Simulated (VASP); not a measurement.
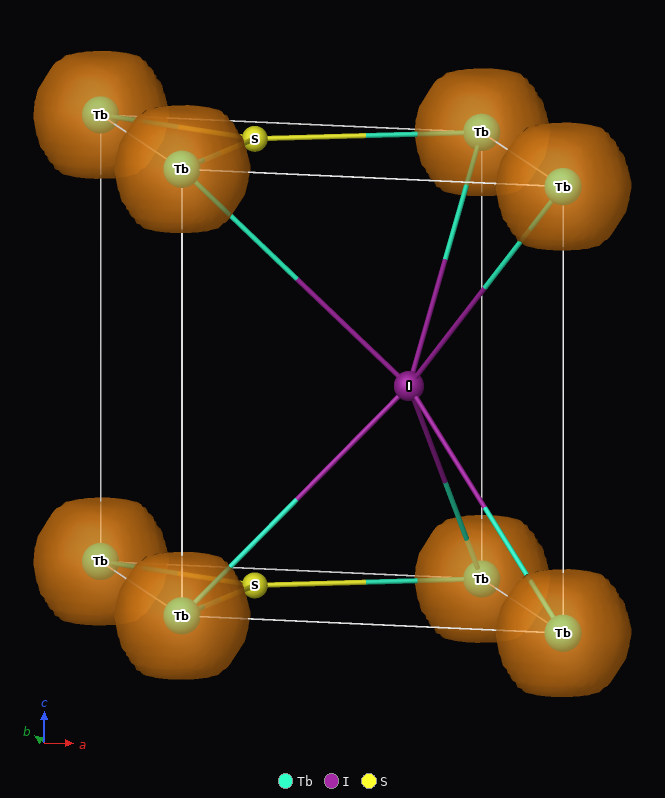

TbSI. Isosurface of the spin density at +0.5 e/Å³ (orange), seen slightly off an axis. Sticks mark near contacts.

Space group P-6m2; a structure from a database of computed crystals, not necessarily the ambient phase; spin-polarised.

All numbers below come from VASP, VASP Kohn-Sham DFT of a periodic cell, PBE, VASP PAW PBE potentials, recommended.

In a PAW calculation such maps are meaningful between the atoms, not at the nuclei.

### Describe the spin distribution.

The spin density sits on Tb: +5.7 μB in one cell of 3 atoms, with smaller moments on S (up to +0.05 μB): parallel moments, as they must be, since the calculation's own cell holds one magnetic site. The cell of the calculation (3 atoms) carries 6.0 μB of net spin moment.

Timing: the PBE single point behind this (3 atoms in its input) needed 4 min (wall time) on one MPI rank of Intel Xeon 6975P-C (Granite Rapids). The command was `mpirun -np 1 vasp_std > vasp.out`. The host was shared, so the time is rough.
